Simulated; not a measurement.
# Molecular dynamics of CH₅BOSn (part 1 of 2)

- system: CH₅BOSn
- method: RKS r2SCAN-d4/def2-SVP

The geometry comes from this level: PBE0-D4/def2-TZVP. Figures and captions count atoms from 1; the log counts them from 0 in places.

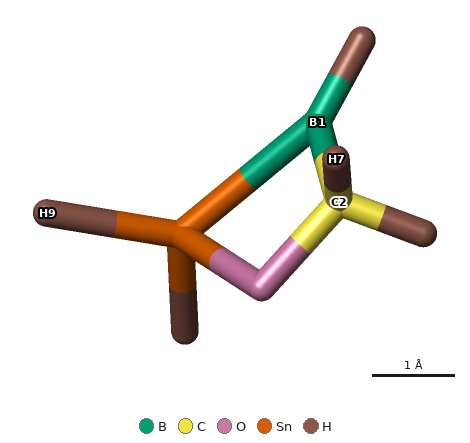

Figure 1. The structure as given in the input (stick view, seen at a tilt; atoms are numbered from 1 in the order of the input). Sticks mark near contacts.

Input file
```yaml
crystal:
  periodic: [false, false, false]
  atoms:
    - {symbol: B, position_ang: [0.399195, 0.962761, -0.555223]}
    - {symbol: C, position_ang: [1.178861, -0.222260, 0.084105]}
    - {symbol: O, position_ang: [0.242566, -1.146676, 0.628494]}
    - {symbol: Sn, position_ang: [-1.444144, -0.145076, 0.120147]}
    - {symbol: H, position_ang: [0.774453, 1.944059, -1.115625]}
    - {symbol: H, position_ang: [1.836018, -0.702490, -0.666082]}
    - {symbol: H, position_ang: [1.879935, 0.149441, 0.855998]}
    - {symbol: H, position_ang: [-2.425987, -1.117134, -0.890870]}
    - {symbol: H, position_ang: [-2.352295, 0.231077, 1.521856]}
basis:
  gaussian: {orbitals: def2-SVP}
hamiltonian: {xc: {name: r2SCAN}, dispersion: d4}
md: {timestep: 1 fs, n_steps: 20, ensemble: nve, temperature: 500, initial_velocities: maxwell_boltzmann, seed: 409}
```

Machine: 2 threads of Arm Neoverse V2, 23 GiB of memory available, shared host.

Launched with:
```bash
dft run in.yaml --threads 2 --pin off --events-out ev --progress --plain --max-ram 4352MiB
```

The program's output
```
Functional definition: r2SCAN
  name "r2SCAN"
  cite "Furness, Kaplan, Ning, Perdew & Sun, J. Phys. Chem. Lett. 11, 8208 (2020) doi:10.1021/acs.jpclett.0c02405"
  cite "Furness, Kaplan, Ning, Perdew & Sun, J. Phys. Chem. Lett. 11, 9248 (2020) doi:10.1021/acs.jpclett.0c03077"
  parent r2scan
  parameter k0 = 0.174
  parameter k1 = 0.065
  parameter a1 = 4.9479
  exchange = r2scan_x(k0 = k0, k1 = k1, a1 = a1)
  correlation = r2scan_c
1036 factors; their error is unknown
mean field evaluation 1: about -9661.1955 eV, gradient 5.4e1 eV
mean field evaluation 2: about -9541.3708 eV, gradient 1.9e2 eV
mean field evaluation 4: about -9667.4433 eV, gradient 1.6e1 eV
mean field evaluation 8: about -9668.0673 eV, gradient 1.7e-1 eV
mean field evaluation 16: about -9668.0401 eV, gradient 4.9e-5 eV
mean field -9668.04014477 eV, -355.2939220873 hartree, gradient 4.9e-5 eV, S^2 0.000000; 0 other end points of the search recorded, 0 dependent functions left out
the calculation of the forces begins
reference -9668.04015669 eV, -355.2939225255 hartree; 23, 23 occupied and 70, 70 virtual orbitals, 1036 factors
md step     0: t =     0.00 fs  T =   500.0 K  F+E_penalty+E_count = -9668.08159212 eV  E_kin = 0.452410 eV  conserved = -9667.62918212 eV  (27 SCF iters)
these checks for a lower state are left out or cut short: starts, cluster_reference, orbital_swaps, neighbouring_geometries, increment
1036 factors; their error is unknown
mean field -9667.99653022 eV, -355.2923192823 hartree, gradient 1.6e-5 eV, S^2 0.000000; 0 other end points of the search recorded, 0 dependent functions left out
[... from here on the field's lines of each further geometry are left out, up to the last ...]
md step     1: t =     1.00 fs  T =   455.1 K  F+E_penalty+E_count = -9668.03791370 eV  E_kin = 0.411788 eV  conserved = -9667.62612531 eV  (30 SCF iters, 3 dispersion substeps)
md step     2: t =     2.00 fs  T =   359.6 K  F+E_penalty+E_count = -9667.94737384 eV  E_kin = 0.325354 eV  conserved = -9667.62202008 eV  (30 SCF iters, 3 dispersion substeps)
md step     3: t =     3.00 fs  T =   271.5 K  F+E_penalty+E_count = -9667.86750304 eV  E_kin = 0.245685 eV  conserved = -9667.62181842 eV  (30 SCF iters, 3 dispersion substeps)
md step     4: t =     4.00 fs  T =   202.0 K  F+E_penalty+E_count = -9667.80552811 eV  E_kin = 0.182758 eV  conserved = -9667.62277029 eV  (30 SCF iters, 3 dispersion substeps)
md step     5: t =     5.00 fs  T =   141.1 K  F+E_penalty+E_count = -9667.74948852 eV  E_kin = 0.127656 eV  conserved = -9667.62183244 eV  (29 SCF iters, 3 dispersion substeps)
md step     6: t =     6.00 fs  T =   100.2 K  F+E_penalty+E_count = -9667.71097834 eV  E_kin = 0.090656 eV  conserved = -9667.62032234 eV  (31 SCF iters, 3 dispersion substeps)
md step     7: t =     7.00 fs  T =   101.2 K  F+E_penalty+E_count = -9667.71140032 eV  E_kin = 0.091565 eV  conserved = -9667.61983485 eV  (31 SCF iters, 3 dispersion substeps)
md step     8: t =     8.00 fs  T =   152.2 K  F+E_penalty+E_count = -9667.75836850 eV  E_kin = 0.137716 eV  conserved = -9667.62065223 eV  (30 SCF iters, 3 dispersion substeps)
md step     9: t =     9.00 fs  T =   239.3 K  F+E_penalty+E_count = -9667.83920039 eV  E_kin = 0.216509 eV  conserved = -9667.62269156 eV  (30 SCF iters, 3 dispersion substeps)
md step    10: t =    10.00 fs  T =   327.4 K  F+E_penalty+E_count = -9667.92193354 eV  E_kin = 0.296225 eV  conserved = -9667.62570884 eV  (30 SCF iters, 3 dispersion substeps)
md step    11: t =    11.00 fs  T =   369.5 K  F+E_penalty+E_count = -9667.96214557 eV  E_kin = 0.334303 eV  conserved = -9667.62784207 eV  (30 SCF iters, 3 dispersion substeps)
md step    12: t =    12.00 fs  T =   339.7 K  F+E_penalty+E_count = -9667.93325542 eV  E_kin = 0.307364 eV  conserved = -9667.62589106 eV  (30 SCF iters, 3 dispersion substeps)
md step    13: t =    13.00 fs  T =   273.3 K  F+E_penalty+E_count = -9667.86840470 eV  E_kin = 0.247287 eV  conserved = -9667.62111740 eV  (29 SCF iters, 3 dispersion substeps)
md step    14: t =    14.00 fs  T =   238.5 K  F+E_penalty+E_count = -9667.83601406 eV  E_kin = 0.215779 eV  conserved = -9667.62023548 eV  (30 SCF iters, 3 dispersion substeps)
md step    15: t =    15.00 fs  T =   250.8 K  F+E_penalty+E_count = -9667.85029618 eV  E_kin = 0.226971 eV  conserved = -9667.62332524 eV  (31 SCF iters, 3 dispersion substeps)
md step    16: t =    16.00 fs  T =   268.6 K  F+E_penalty+E_count = -9667.86800589 eV  E_kin = 0.243007 eV  conserved = -9667.62499857 eV  (30 SCF iters, 3 dispersion substeps)
md step    17: t =    17.00 fs  T =   261.5 K  F+E_penalty+E_count = -9667.86089119 eV  E_kin = 0.236653 eV  conserved = -9667.62423811 eV  (30 SCF iters, 3 dispersion substeps)
md step    18: t =    18.00 fs  T =   236.6 K  F+E_penalty+E_count = -9667.83678196 eV  E_kin = 0.214100 eV  conserved = -9667.62268150 eV  (28 SCF iters, 3 dispersion substeps)
md step    19: t =    19.00 fs  T =   217.3 K  F+E_penalty+E_count = -9667.81806003 eV  E_kin = 0.196573 eV  conserved = -9667.62148724 eV  (30 SCF iters, 3 dispersion substeps)
the calculation of the forces begins
reference -9667.78104031 eV, -355.2844001740 hartree; 23, 23 occupied and 70, 70 virtual orbitals, 1036 factors
1036 factors; their error is unknown
mean field evaluation 192: about -9667.7810 eV, gradient 3.6e-4 eV
mean field -9667.78102847 eV, -355.2843997391 hartree, gradient 1.5e-5 eV, S^2 0.000000; 1 other end points of the search recorded, 0 dependent functions left out
the calculation of the forces begins
reference -9667.78104031 eV, -355.2844001740 hartree; 23, 23 occupied and 70, 70 virtual orbitals, 1036 factors
md step    20: t =    20.00 fs  T =   221.9 K  F+E_penalty+E_count = -9667.82224344 eV  E_kin = 0.200822 eV  conserved = -9667.62142162 eV  (28 SCF iters, 3 dispersion substeps)
```

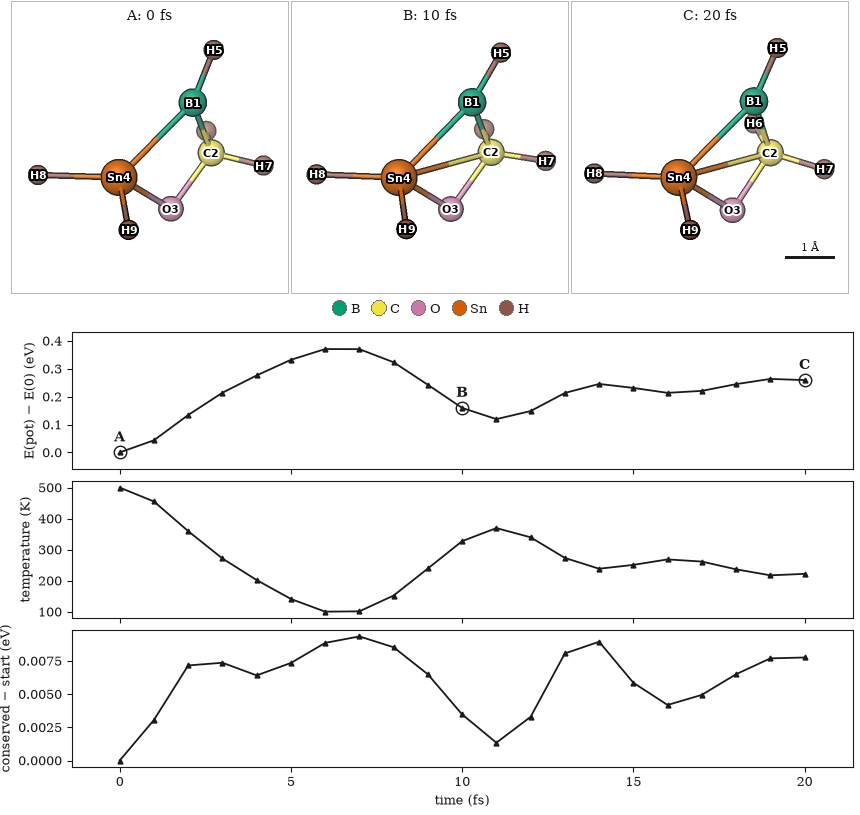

Figure 2. Frames of the molecular dynamics (ball-and-stick, seen at a tilt) above the curves, on which the letters mark them. The trajectory kept here has 21 frames over 20 fs. The temperature starts at 500 K, ranges from 100 to 500 K and averages 273 K over the second half. The potential energy ends 0.259 eV above its first value. The conserved quantity stays within 0.0093 eV. After an unweighted best fit of the last frame on the first, the root-mean-square displacement is 0.11 Å, and H6 has moved furthest (0.24 Å).

```
Total energy: -9667.82225527 eV, -355.2859147959 hartree
Atom 0 at     0.413031     0.998664    -0.553838 Å, force     0.025416     0.052369     0.267400 eV/Å
Atom 1 at     1.168400    -0.235656     0.069941 Å, force    -0.206358     1.256432     1.647497 eV/Å
Atom 2 at     0.257607    -1.149145     0.668845 Å, force    -0.303450    -0.164325    -0.259775 eV/Å
Atom 3 at    -1.443835    -0.148326     0.116985 Å, force    -1.019892     0.215033     0.213350 eV/Å
Atom 4 at     0.830905     2.012836    -1.100373 Å, force    -0.174743    -0.434001     0.172933 eV/Å
Atom 5 at     1.593990    -0.633782    -0.868105 Å, force     1.040448    -0.406273    -0.071350 eV/Å
Atom 6 at     1.900039     0.087570     0.914378 Å, force    -0.124264    -0.475792    -1.679183 eV/Å
Atom 7 at    -2.525721    -1.075176    -0.927505 Å, force     0.350599     0.182098     0.329251 eV/Å
Atom 8 at    -2.385893     0.309975     1.572701 Å, force     0.412244    -0.225542    -0.620123 eV/Å
Dipole moment:    -0.035522     0.372965    -0.251981 e Å
```

Trajectory as extended XYZ (Å, eV, eV/Å), 21 frames, from step=0 to step=20
```
9
Properties=species:S:1:pos:R:3:forces:R:3 step=0 time_fs=0.0 energy=-9668.08159 temperature=500.0
B     0.3992    0.9628   -0.5552   -0.0326  -0.0847   0.0478
C     1.1789   -0.2223    0.0841   -0.2836  -0.0180   0.0193
O     0.2426   -1.1467    0.6285    0.2964  -0.4312   0.2317
Sn   -1.4441   -0.1451    0.1201   -0.4748   0.2353  -0.1171
H     0.7745    1.9441   -1.1156    0.1096   0.2841  -0.1620
H     1.8360   -0.7025   -0.6661    0.2516  -0.0888  -0.2228
H     1.8799    0.1494    0.8560    0.2632   0.1366   0.1804
H    -2.4260   -1.1171   -0.8909   -0.0674  -0.0661  -0.0770
H    -2.3523    0.2311    1.5219   -0.0622   0.0328   0.0997
9
Properties=species:S:1:pos:R:3:forces:R:3 step=1 time_fs=1.0 energy=-9668.03791 temperature=455.1
B     0.3976    0.9599   -0.5562    0.0276  -0.0036   0.0554
C     1.1749   -0.2160    0.0871   -0.4450  -0.7215  -0.9762
O     0.2382   -1.1449    0.6283    0.4851  -0.4153   0.3194
Sn   -1.4431   -0.1455    0.1201   -1.0031   0.2111   0.0389
H     0.7916    1.9422   -1.0966    0.0854   0.3377  -0.2205
H     1.8575   -0.7040   -0.6596   -0.1982   0.0690  -0.1278
H     1.9032    0.1263    0.8030    0.7321   0.4990   1.0867
H    -2.4508   -1.1199   -0.9035    0.1152   0.0894   0.1059
H    -2.3788    0.2387    1.5479    0.2009  -0.0658  -0.2818
9
Properties=species:S:1:pos:R:3:forces:R:3 step=2 time_fs=2.0 energy=-9667.94737 temperature=359.6
B     0.3960    0.9571   -0.5570    0.1272   0.1729   0.0216
C     1.1705   -0.2102    0.0893   -0.4086  -1.2139  -1.5266
O     0.2342   -1.1434    0.6282    0.6892  -0.3964   0.3928
Sn   -1.4421   -0.1459    0.1200   -1.4617   0.1989   0.1412
H     0.8096    1.9435   -1.0796    0.0261   0.2960  -0.2268
H     1.8771   -0.7048   -0.6544   -0.5868   0.1870  -0.0783
H     1.9335    0.1080    0.7605    0.9238   0.6824   1.5933
H    -2.4744   -1.1219   -0.9152    0.2776   0.2165   0.2609
H    -2.4033    0.2458    1.5713    0.4131  -0.1434  -0.5780
9
Properties=species:S:1:pos:R:3:forces:R:3 step=3 time_fs=3.0 energy=-9667.86750 temperature=271.5
B     0.3946    0.9544   -0.5579    0.2506   0.4283  -0.0377
C     1.1658   -0.2055    0.0903    0.0797  -1.3971  -1.4399
O     0.2305   -1.1421    0.6285    0.8864  -0.3806   0.4463
Sn   -1.4413   -0.1463    0.1200   -1.8289   0.2046   0.1960
H     0.8279    1.9477   -1.0648   -0.0633   0.1758  -0.1947
H     1.8910   -0.7038   -0.6500   -0.8556   0.2439  -0.0854
H     1.9727    0.0962    0.7331    0.5562   0.6168   1.5213
H    -2.4955   -1.1218   -0.9243    0.4072   0.3059   0.3761
H    -2.4240    0.2514    1.5891    0.5676  -0.1975  -0.7819
9
Properties=species:S:1:pos:R:3:forces:R:3 step=4 time_fs=4.0 energy=-9667.80553 temperature=202.0
B     0.3933    0.9521   -0.5588    0.3736   0.7156  -0.0979
C     1.1612   -0.2019    0.0901    0.8709  -1.3663  -0.9414
O     0.2274   -1.1410    0.6289    1.0568  -0.3687   0.4792
Sn   -1.4406   -0.1467    0.1199   -2.0933   0.2285   0.2137
H     0.8455    1.9536   -1.0519   -0.1666   0.0176  -0.1474
H     1.8968   -0.7005   -0.6463   -0.9847   0.2401  -0.1382
H     2.0172    0.0903    0.7204   -0.2197   0.4069   1.0840
H    -2.5126   -1.1188   -0.9298    0.4973   0.3548   0.4465
H    -2.4391    0.2552    1.5994    0.6657  -0.2286  -0.8986
9
Properties=species:S:1:pos:R:3:forces:R:3 step=5 time_fs=5.0 energy=-9667.74949 temperature=141.1
B     0.3924    0.9504   -0.5598    0.4726   0.9756  -0.1343
C     1.1573   -0.1993    0.0892    1.5846  -1.2517  -0.3582
O     0.2250   -1.1401    0.6297    1.1865  -0.3583   0.4946
Sn   -1.4401   -0.1471    0.1199   -2.2464   0.2673   0.2028
H     0.8616    1.9596   -1.0404   -0.2634  -0.1316  -0.1075
H     1.8931   -0.6949   -0.6440   -0.9721   0.1791  -0.2331
H     2.0595    0.0883    0.7180   -1.0168   0.1938   0.6004
H    -2.5250   -1.1123   -0.9311    0.5444   0.3634   0.4708
H    -2.4479    0.2568    1.6011    0.7106  -0.2376  -0.9354
```

Timing: the run behind this (9 atoms in its input) took 60 s (wall time) on 2 threads of Arm Neoverse V2. The machine was shared with other jobs. The program was a development build.
